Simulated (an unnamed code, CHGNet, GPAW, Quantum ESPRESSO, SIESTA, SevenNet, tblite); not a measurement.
# Which run comes nearest? P3N5 (Imm2) (96 atoms)

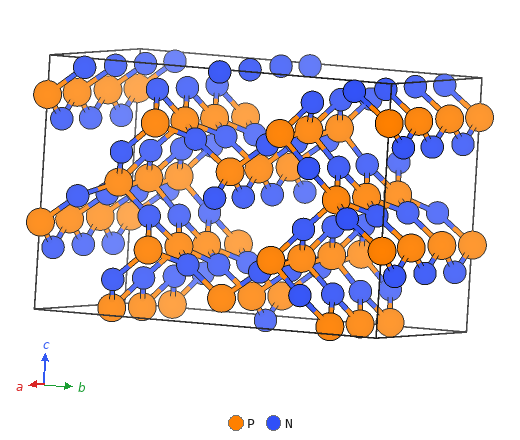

The cell (phosphorus orange, nitrogen blue). Bonds to atoms that aren't drawn are left out. Some periodic images of atoms are drawn too.

The cell holds 96 atoms: 36 P and 60 N. Its edges and angles: a = 7.839 Å, b = 12.872 Å, c = 8.801 Å, α = 90.0°, β = 90.0°, γ = 90.0°. It derives from P3N5 (Imm2), repeated 3×1×2. P3N5, space group Imm2, structure from the Crystallography Open Database, 3 x 1 x 2 conventional cells; positions as listed. Then every atom was moved at random, 0.02 Å r.m.s. a Cartesian component.

Geometry: as built.

The reference, a calculation:

```
method                                           : Kohn-Sham DFT, PBE, PAW, plane waves (unnamed code); cutoff 420 eV, Γ point, fermi-dirac smearing of 0.05 eV; PAW set soft_2
r.m.s. force component                           : 1.296 eV/Å
longest force                                    : 3.88 eV/Å
pressure                                         : 7.615 GPa
gap (highest filled to lowest empty level) : 2.546 eV
SCF cycles                                       : 7
time                                             : 11 s on 4 threads of Arm Neoverse V2, shared host
CPU time                                         : 42 s
```

Runs, in no order:
A. SIESTA PBE, DZP, shift 0.04 Ry, mesh 500 Ry: Kohn-Sham DFT, PBE, PseudoDojo 0.4.1 norm-conserving pseudopotentials (converted to PSML), numerical atomic orbitals (DZP), diagonalisation
B. GPAW PBE, LCAO sz(dzp), h 0.18 Å: Kohn-Sham DFT, PBE, PAW, atomic orbitals (sz(dzp))
C. CHGNet r2SCAN potential: machine-learned interatomic potential CHGNet r2SCAN, trained on r2SCAN plane-wave data
D. tblite GFN2-xTB: GFN2-xTB tight binding, diagonalisation
E. GPAW PBE, grid h 0.2 Å: Kohn-Sham DFT, PBE, PAW, finite differences on a real-space grid

Q: Order them from the smallest to the largest r.m.s. force difference.

E, A, C, D, B.

```
                                           run  Δ force, r.m.s. (meV/Å)  share of r.m.s. force (%)
                     E. GPAW PBE, grid h 0.2 Å                      114                        8.8
A. SIESTA PBE, DZP, shift 0.04 Ry, mesh 500 Ry                      175                       13.5
                    C. CHGNet r2SCAN potential                      280                       21.6
                            D. tblite GFN2-xTB                      627                       48.4
           B. GPAW PBE, LCAO sz(dzp), h 0.18 Å                     1569                        121
```

Periodic xTB results under one method name differ between programs and library versions. Machine-learned potentials mimic data converged in k, so the reference's own k-point error enters their differences. The electronic-structure runs sample only Γ, in a cell whose shortest periodic width is 8 Å.

[Logs are printed without paths, hosts, clocks, repeated set-up lines and the standing remarks that a program may print on its own settings, such as how far it seeks lower states.]

[Hosts, paths, dates, database ids (printed as entryN), source tags and the programs' standing remarks are cut or masked in the printed files.]

[This study's Quantum ESPRESSO runs used version 7.5.]
